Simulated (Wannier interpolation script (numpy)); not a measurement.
# YHg: spin Hall effect against filling

YHg (space group Pm3̄m, No. 221), a = 3.680 Å. Bands with spin–orbit coupling from PBE in Quantum ESPRESSO were turned into Wannier functions on 4 × 4 × 4 k-points and interpolated to 68 × 68 × 68 for the sum, with Fermi occupations at 100 K. The component σ^z_xy gives the flow along x of spin along z when the field points along y; the unit is (ħ/e) S/cm, and numbers given in ħ/2e are twice as large. In this cubic crystal one number holds for every such set of perpendicular axes, up to the sign.

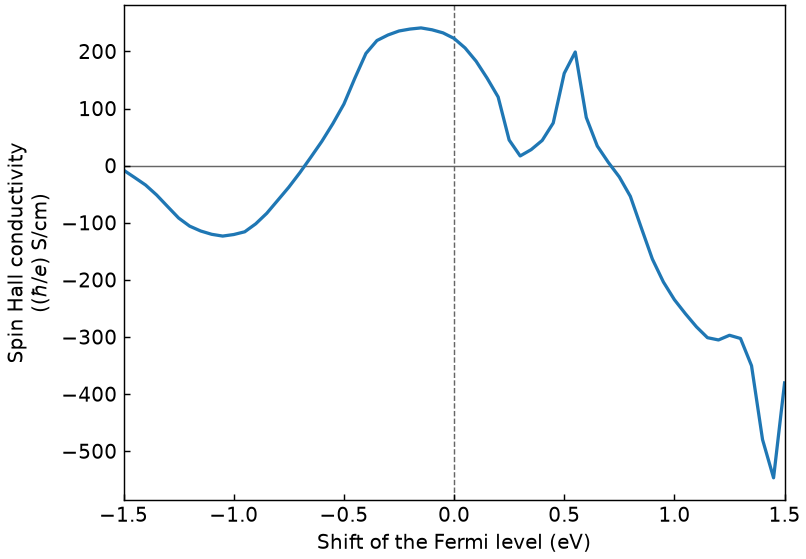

## Exercises

1. How large is the spin Hall conductivity at the Fermi level?
2. Does the sign change within the plot, and where?
3. Would a small change of filling matter?

## Answers

1. 223 (ħ/e) S/cm.
2. Yes, at about −0.70 and +0.70 eV.
3. Somewhat: within ±0.1 eV the value runs from 183 to 238 (ħ/e) S/cm.

The unnamed code, with its own potentials, gives 324 (ħ/e) S/cm for the same cell, so the digits say more than the method can. Small kinks in the curve can come from the finite mesh. The bands are held fixed while the Fermi level moves. The sum holds the intrinsic contribution only, without scattering. Whether YHg has this structure at room temperature isn't tested here.

Unless a measurement is named, the values are calculated.

Measured cost of this study's runs, whether or not they are used above (PBE, spin-orbit, YHg, 2 atoms, cutoff 829.9 eV), on shared hosts:

| program | run | k-mesh | hardware | wall time |
| --- | --- | --- | --- | --- |
| Quantum ESPRESSO's pw.x | SCF | 6×6×6 | 2 MPI ranks of Arm Neoverse V1 | 49 s |
| Quantum ESPRESSO's pw.x | states at fixed density | 4×4×4 | 2 MPI ranks of Arm Neoverse V1 | 3.7 min |
| Wannier interpolation script | sums over meshes up to 68×68×68 | 4×4×4 | 2 threads of Arm Neoverse V1 | 37 s |

Each time is that of one step. Some steps read the files of earlier runs, which need not all be listed here.
